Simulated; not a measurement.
# CH$_{4}$NSi (charge +1): geometry relaxation (part 1 of 2)

System: CH$_{4}$NSi, charge +1.
Method: RKS PBE0-D4/def2-TZVP.

Figures and captions count atoms from 1; the log counts them from 0 in places.

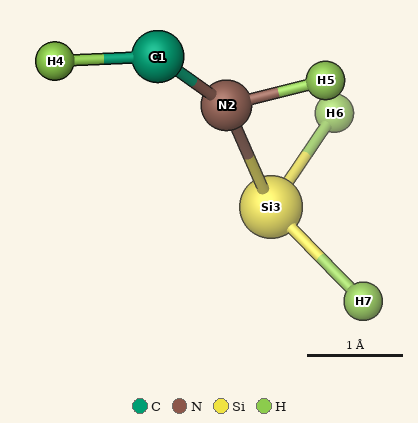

Fig. 1: The input geometry (ball-and-stick view, seen at a tilt; atoms are numbered from 1 in the order of the input).

**Input**
```yaml
crystal:
  periodic: [false, false, false]
  atoms:
    - {symbol: C, position_ang: [-0.904479, -1.875341, 0.405746]}
    - {symbol: N, position_ang: [-0.326501, -0.783265, 0.443768]}
    - {symbol: Si, position_ang: [0.374065, 0.860515, -0.190452]}
    - {symbol: H, position_ang: [-1.422311, -2.439855, -0.392821]}
    - {symbol: H, position_ang: [0.079750, -0.526065, 1.408439]}
    - {symbol: H, position_ang: [-0.266453, 1.869511, 0.725171]}
    - {symbol: H, position_ang: [1.852943, 0.715138, 0.050920]}
basis:
  gaussian: {orbitals: def2-TZVP}
total_charge: 1
hamiltonian: {xc: pbe0, dispersion: d4}
relax: {f_tol: 0.005, max_steps: 200}
```

Run on 2 threads of AMD EPYC, 31 GiB of memory available, shared host.

Run as:
```bash
dft run in.yaml --threads 2 --pin off --events-out ev --progress --plain --max-ram 4352MiB
```

**Output**
```
Functional definition: PBE0
  name "PBE0"
  cite "Adamo & Barone, J. Chem. Phys. 110, 6158 (1999) doi:10.1063/1.478522"
  cite "Perdew, Burke & Ernzerhof, Phys. Rev. Lett. 77, 3865 (1996) doi:10.1103/PhysRevLett.77.3865"
  parent pbe
  parameter a = 0.25
  parameter kappa = 0.804
  parameter beta = 0.06672455060314922
  exchange = (1 - a)*pbe_x(kappa = kappa, mu = beta*pi^2/3) + a*exact_x
  correlation = pbe_c(beta = beta)
779 factors; their error is unknown
mean field evaluation 1: about -10435.2978 eV, gradient 8.2e1 eV
mean field evaluation 2: about -10340.7867 eV, gradient 1.9e2 eV
mean field evaluation 4: about -10437.6868 eV, gradient 6.0e1 eV
mean field evaluation 8: about -10452.4498 eV, gradient 1.4e0 eV
mean field evaluation 16: about -10452.4936 eV, gradient 3.0e-3 eV
mean field -10452.49360517 eV, -384.1220550352 hartree, gradient 6.5e-5 eV, S^2 0.000000; 0 other end points of the search recorded, 0 dependent functions left out
the calculation of the forces begins
reference -10452.49363511 eV, -384.1220561358 hartree; 15, 15 occupied and 108, 108 virtual orbitals, 779 factors
relax step   1: F+E_penalty+E_count = -10452.57108827 eV  Δ(F+E_penalty+E_count) = +0.000e0 eV  max|allowed force component| = 9.436e-1 eV/Å  Δτ_max = 0.0000 Å  (28 SCF iters, accepted)
these checks for a lower state are left out or cut short: starts, cluster_reference, orbital_swaps, neighbouring_geometries, increment
779 factors; their error is unknown
mean field -10452.53306474 eV, -384.1235051478 hartree, gradient 1.2e-5 eV, S^2 0.000000; 0 other end points of the search recorded, 0 dependent functions left out
[... from here on the field's lines of each further geometry are left out, up to the last ...]
relax step   2: F+E_penalty+E_count = -10452.61084454 eV  Δ(F+E_penalty+E_count) = -3.976e-2 eV  max|allowed force component| = 2.939e-1 eV/Å  Δτ_max = 0.0339 Å  (33 SCF iters, accepted)
relax step   3: F+E_penalty+E_count = -10452.62133148 eV  Δ(F+E_penalty+E_count) = -1.049e-2 eV  max|allowed force component| = 2.785e-1 eV/Å  Δτ_max = 0.0287 Å  (34 SCF iters, accepted)
relax step   4: F+E_penalty+E_count = -10452.62474789 eV  Δ(F+E_penalty+E_count) = -3.416e-3 eV  max|allowed force component| = 2.475e-1 eV/Å  Δτ_max = 0.0172 Å  (33 SCF iters, accepted)
relax step   5: F+E_penalty+E_count = -10452.62923756 eV  Δ(F+E_penalty+E_count) = -4.490e-3 eV  max|allowed force component| = 2.181e-1 eV/Å  Δτ_max = 0.0339 Å  (33 SCF iters, accepted)
relax step   6: F+E_penalty+E_count = -10452.63202634 eV  Δ(F+E_penalty+E_count) = -2.789e-3 eV  max|allowed force component| = 1.638e-1 eV/Å  Δτ_max = 0.0262 Å  (32 SCF iters, accepted)
relax step   7: F+E_penalty+E_count = -10452.63284876 eV  Δ(F+E_penalty+E_count) = -8.224e-4 eV  max|allowed force component| = 5.594e-2 eV/Å  Δτ_max = 0.0075 Å  (33 SCF iters, accepted)
relax step   8: F+E_penalty+E_count = -10452.63334285 eV  Δ(F+E_penalty+E_count) = -4.941e-4 eV  max|allowed force component| = 4.952e-2 eV/Å  Δτ_max = 0.0132 Å  (32 SCF iters, accepted)
relax step   9: F+E_penalty+E_count = -10452.63365636 eV  Δ(F+E_penalty+E_count) = -3.135e-4 eV  max|allowed force component| = 3.780e-2 eV/Å  Δτ_max = 0.0159 Å  (33 SCF iters, accepted)
relax step  10: F+E_penalty+E_count = -10452.63395947 eV  Δ(F+E_penalty+E_count) = -3.031e-4 eV  max|allowed force component| = 3.527e-2 eV/Å  Δτ_max = 0.0245 Å  (32 SCF iters, accepted)
relax step  11: F+E_penalty+E_count = -10452.63463048 eV  Δ(F+E_penalty+E_count) = -6.710e-4 eV  max|allowed force component| = 5.806e-2 eV/Å  Δτ_max = 0.0432 Å  (33 SCF iters, accepted)
relax step  12: F+E_penalty+E_count = -10452.63696571 eV  Δ(F+E_penalty+E_count) = -2.335e-3 eV  max|allowed force component| = 3.967e-1 eV/Å  Δτ_max = 0.1957 Å  (31 SCF iters, accepted)
relax step  13: F+E_penalty+E_count = -10452.64546759 eV  Δ(F+E_penalty+E_count) = -8.502e-3 eV  max|allowed force component| = 4.043e-1 eV/Å  Δτ_max = 0.0856 Å  (32 SCF iters, accepted)
relax step  14: F+E_penalty+E_count = -10452.67299274 eV  Δ(F+E_penalty+E_count) = -2.753e-2 eV  max|allowed force component| = 6.552e-1 eV/Å  Δτ_max = 0.1912 Å  (40 SCF iters, accepted)
relax step  15: F+E_penalty+E_count = -10452.73118703 eV  Δ(F+E_penalty+E_count) = -5.819e-2 eV  max|allowed force component| = 7.809e-1 eV/Å  Δτ_max = 0.1958 Å  (33 SCF iters, accepted)
relax step  16: F+E_penalty+E_count = -10452.80568164 eV  Δ(F+E_penalty+E_count) = -7.449e-2 eV  max|allowed force component| = 7.529e-1 eV/Å  Δτ_max = 0.1948 Å  (39 SCF iters, accepted)
relax step  17: F+E_penalty+E_count = -10452.90612440 eV  Δ(F+E_penalty+E_count) = -1.004e-1 eV  max|allowed force component| = 9.460e-1 eV/Å  Δτ_max = 0.1950 Å  (38 SCF iters, accepted)
relax step  18: F+E_penalty+E_count = -10453.02505906 eV  Δ(F+E_penalty+E_count) = -1.189e-1 eV  max|allowed force component| = 7.676e-1 eV/Å  Δτ_max = 0.1935 Å  (32 SCF iters, accepted)
relax step  19: F+E_penalty+E_count = -10453.13601542 eV  Δ(F+E_penalty+E_count) = -1.110e-1 eV  max|allowed force component| = 6.183e-1 eV/Å  Δτ_max = 0.1950 Å  (32 SCF iters, accepted)
relax step  20: F+E_penalty+E_count = -10453.23124420 eV  Δ(F+E_penalty+E_count) = -9.523e-2 eV  max|allowed force component| = 3.766e-1 eV/Å  Δτ_max = 0.1949 Å  (32 SCF iters, accepted)
relax step  21: F+E_penalty+E_count = -10453.29122067 eV  Δ(F+E_penalty+E_count) = -5.998e-2 eV  max|allowed force component| = 8.343e-1 eV/Å  Δτ_max = 0.1995 Å  (36 SCF iters, accepted)
relax step  22: F+E_penalty+E_count = -10453.37427928 eV  Δ(F+E_penalty+E_count) = -8.306e-2 eV  max|allowed force component| = 5.891e-1 eV/Å  Δτ_max = 0.1985 Å  (30 SCF iters, accepted)
relax step  23: F+E_penalty+E_count = -10453.49622325 eV  Δ(F+E_penalty+E_count) = -1.219e-1 eV  max|allowed force component| = 5.394e-1 eV/Å  Δτ_max = 0.1951 Å  (37 SCF iters, accepted)
relax step  24: F+E_penalty+E_count = -10453.65934813 eV  Δ(F+E_penalty+E_count) = -1.631e-1 eV  max|allowed force component| = 4.838e-1 eV/Å  Δτ_max = 0.1950 Å  (37 SCF iters, accepted)
relax step  25: F+E_penalty+E_count = -10453.84299605 eV  Δ(F+E_penalty+E_count) = -1.836e-1 eV  max|allowed force component| = 6.637e-1 eV/Å  Δτ_max = 0.1954 Å  (36 SCF iters, accepted)
relax step  26: F+E_penalty+E_count = -10453.92468573 eV  Δ(F+E_penalty+E_count) = -8.169e-2 eV  max|allowed force component| = 2.067e0 eV/Å  Δτ_max = 0.1951 Å  (34 SCF iters, accepted)
relax step  27: F+E_penalty+E_count = -10453.98330457 eV  Δ(F+E_penalty+E_count) = -5.862e-2 eV  max|allowed force component| = 6.019e-1 eV/Å  Δτ_max = 0.0730 Å  (31 SCF iters, accepted)
relax step  28: F+E_penalty+E_count = -10453.99419913 eV  Δ(F+E_penalty+E_count) = -1.089e-2 eV  max|allowed force component| = 5.631e-1 eV/Å  Δτ_max = 0.0714 Å  (31 SCF iters, accepted)
relax step  29: F+E_penalty+E_count = -10454.00860592 eV  Δ(F+E_penalty+E_count) = -1.441e-2 eV  max|allowed force component| = 7.137e-2 eV/Å  Δτ_max = 0.0404 Å  (30 SCF iters, accepted)
relax step  30: F+E_penalty+E_count = -10454.00906856 eV  Δ(F+E_penalty+E_count) = -4.626e-4 eV  max|allowed force component| = 6.316e-2 eV/Å  Δτ_max = 0.0174 Å  (31 SCF iters, accepted)
relax step  31: F+E_penalty+E_count = -10454.00938832 eV  Δ(F+E_penalty+E_count) = -3.198e-4 eV  max|allowed force component| = 2.948e-2 eV/Å  Δτ_max = 0.0068 Å  (30 SCF iters, accepted)
relax step  32: F+E_penalty+E_count = -10454.00942999 eV  Δ(F+E_penalty+E_count) = -4.167e-5 eV  max|allowed force component| = 1.411e-2 eV/Å  Δτ_max = 0.0021 Å  (32 SCF iters, accepted)
relax step  33: F+E_penalty+E_count = -10454.00942757 eV  Δ(F+E_penalty+E_count) = +2.423e-6 eV  max|allowed force component| = 2.705e-2 eV/Å  Δτ_max = 0.0006 Å  (22 SCF iters, rejected (line search))
the calculation of the forces begins
reference -10453.93601903 eV, -384.1750627669 hartree; 15, 15 occupied and 108, 108 virtual orbitals, 779 factors
relax step  34: F+E_penalty+E_count = -10454.00943620 eV  Δ(F+E_penalty+E_count) = -6.207e-6 eV  max|allowed force component| = 1.381e-3 eV/Å  Δτ_max = 0.0003 Å  (21 SCF iters, accepted)
```

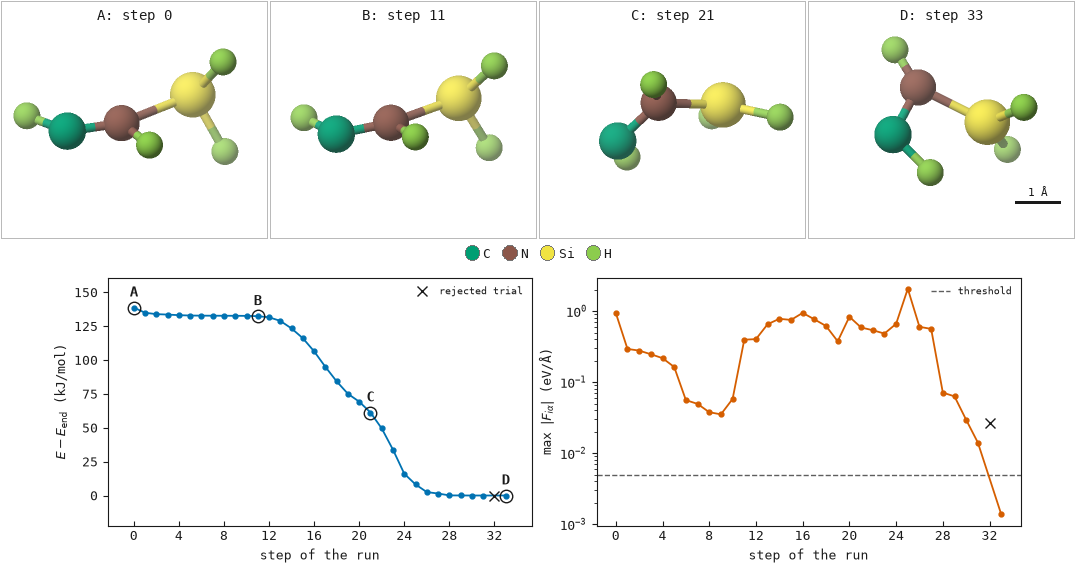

Fig. 2: Frames of the relaxation (ball-and-stick view, seen at a tilt) above the curves, on which the letters mark them (the first geometry is step 0 here and step 1 in the log).

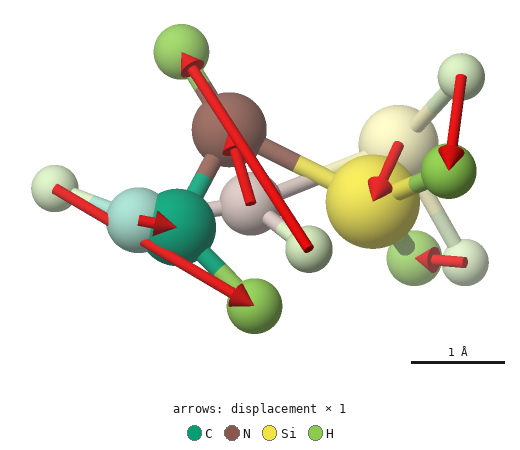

Fig. 3: Start (faint) and end (solid) with the displacements as red arrows, at true length (ball-and-stick view, seen at a tilt). The two geometries are laid on each other by the best rigid fit. The largest move after the best rigid fit is that of H5, 2.85 Å. Largest moves by element: H 2.85 Å, N 0.89 Å, Si 0.87 Å, C 0.43 Å. Distances before and after: N2–Si3 1.896 → 1.734 Å, C1–H4 1.107 → 1.206 Å, N2–H5 1.078 → 1.017 Å, C1–N2 1.236 → 1.291 Å. Among the angles that change: C1–N2–Si3 158.2° → 90.5°, Si3–N2–H5 87.3° → 146.3°, N2–C1–H4 133.8° → 109.8°. Over 33 geometry steps the energy falls by 138.8 kJ/mol. Largest force component: 0.94 eV/Å at the start, 0.0014 eV/Å at the end. The line search rejected the trial step at point 32 (counted from 0) and went back. (Atoms are counted from 1 in the order of the input.)

```
779 factors; their error is unknown
mean field -10453.93599092 eV, -384.1750617341 hartree, gradient 1.1e-5 eV, S^2 0.000000; 1 other end points of the search recorded, 0 dependent functions left out
the calculation of the forces begins
reference -10453.93601903 eV, -384.1750627669 hartree; 15, 15 occupied and 108, 108 virtual orbitals, 779 factors
Total energy: -10454.00946430 eV, -384.1777618310 hartree
Atom 0 at    -0.403448    -1.634748     0.624562 Å, force     0.000159     0.000917    -0.000276 eV/Å
Atom 1 at    -0.993101    -0.492615     0.747977 Å, force    -0.000979    -0.001287     0.000415 eV/Å
Atom 2 at     0.392142     0.310159     0.082773 Å, force     0.001381     0.000205    -0.000742 eV/Å
Atom 3 at     0.694268    -1.479090     0.149202 Å, force     0.001025    -0.000729    -0.000430 eV/Å
Atom 4 at    -1.930052    -0.387748     1.128075 Å, force    -0.000819     0.000912     0.000440 eV/Å
Atom 5 at     1.317661     0.882067     1.065333 Å, force    -0.000267     0.000186     0.000651 eV/Å
Atom 6 at     0.309543     0.622612    -1.347151 Å, force    -0.000501    -0.000204    -0.000058 eV/Å
Dipole moment:     0.006187     0.420170    -0.047844 e Å
```

**Trajectory as extended XYZ (Å, eV, eV/Å), 29 of the 34 frames kept, from step=1 to step=34**
```
7
Properties=species:S:1:pos:R:3:forces:R:3 step=1 energy=-10452.57109
C    -0.9045   -1.8753    0.4057    0.4452   0.9436  -0.2820
N    -0.3265   -0.7833    0.4438   -0.3840  -0.7843   0.0826
Si    0.3741    0.8605   -0.1905   -0.0276  -0.3839   0.5529
H    -1.4223   -2.4399   -0.3928    0.2915   0.4000   0.3789
H     0.0798   -0.5261    1.4084   -0.1584  -0.0566  -0.4151
H    -0.2665    1.8695    0.7252    0.1443  -0.1871  -0.2321
H     1.8529    0.7151    0.0509   -0.3109   0.0682  -0.0853
7
Properties=species:S:1:pos:R:3:forces:R:3 step=2 energy=-10452.61084
C    -0.8936   -1.8683    0.4054   -0.0594  -0.0090  -0.0851
N    -0.3237   -0.7899    0.4479    0.0878   0.2069  -0.0506
Si    0.3704    0.8404   -0.1736   -0.0737  -0.2939   0.2660
H    -1.4142   -2.4070   -0.3907    0.1170   0.1257   0.0962
H     0.0735   -0.5312    1.4064   -0.0047   0.0293  -0.1131
H    -0.2659    1.8586    0.7107    0.0349  -0.0684  -0.0751
H     1.8405    0.7181    0.0447   -0.1018   0.0095  -0.0383
7
Properties=species:S:1:pos:R:3:forces:R:3 step=3 energy=-10452.62133
C    -0.8959   -1.8539    0.4076   -0.0499  -0.2785   0.1269
N    -0.3255   -0.7787    0.4516    0.0710   0.2387  -0.2343
Si    0.3641    0.8212   -0.1594   -0.0201  -0.0925   0.1149
H    -1.3917   -2.3903   -0.3968   -0.0339   0.0460  -0.0537
H     0.0780   -0.5198    1.4040    0.0245   0.0512   0.0818
H    -0.2718    1.8417    0.7093   -0.0074   0.0265  -0.0180
H     1.8299    0.7003    0.0346    0.0158   0.0085  -0.0176
7
Properties=species:S:1:pos:R:3:forces:R:3 step=5 energy=-10452.62924
C    -0.8896   -1.8691    0.4227    0.0478  -0.0063   0.1778
N    -0.3242   -0.7829    0.4479    0.1057   0.2181   0.0448
Si    0.3637    0.7999   -0.1348   -0.0201  -0.0406   0.0736
H    -1.3810   -2.3537   -0.4115   -0.0992  -0.1176  -0.1666
H     0.0676   -0.5051    1.4121   -0.0469  -0.0645  -0.0828
H    -0.2834    1.8367    0.7033   -0.0072   0.0134  -0.0224
H     1.8339    0.6948    0.0111    0.0199  -0.0025  -0.0244
7
Properties=species:S:1:pos:R:3:forces:R:3 step=6 energy=-10452.63203
C    -0.8914   -1.8725    0.4284    0.0071  -0.0748   0.0549
N    -0.3275   -0.7809    0.4526    0.0794   0.1638   0.0268
Si    0.3654    0.7922   -0.1098    0.0022   0.0006  -0.0087
H    -1.3726   -2.3487   -0.4242   -0.0235  -0.0030  -0.0268
H     0.0625   -0.5104    1.4202   -0.0541  -0.0712  -0.0371
H    -0.2904    1.8498    0.6948    0.0191  -0.0184  -0.0135
H     1.8409    0.6912   -0.0112   -0.0303   0.0029   0.0043
7
Properties=species:S:1:pos:R:3:forces:R:3 step=7 energy=-10452.63285
C    -0.8871   -1.8752    0.4313   -0.0221  -0.0380  -0.0255
N    -0.3262   -0.7789    0.4535    0.0161   0.0329   0.0559
Si    0.3638    0.7897   -0.1069    0.0261   0.0272  -0.0102
H    -1.3718   -2.3431   -0.4273    0.0242   0.0228   0.0324
H     0.0584   -0.5154    1.4238   -0.0324  -0.0426  -0.0380
H    -0.2888    1.8525    0.6911    0.0033  -0.0048  -0.0066
H     1.8388    0.6910   -0.0147   -0.0152   0.0025  -0.0080
```

Cost: the PBE0-D4/def2-TZVP run behind this (7 atoms in its input) needed 22 s on 2 threads of AMD EPYC 9R45. The machine was shared with other jobs. The program was a development build.
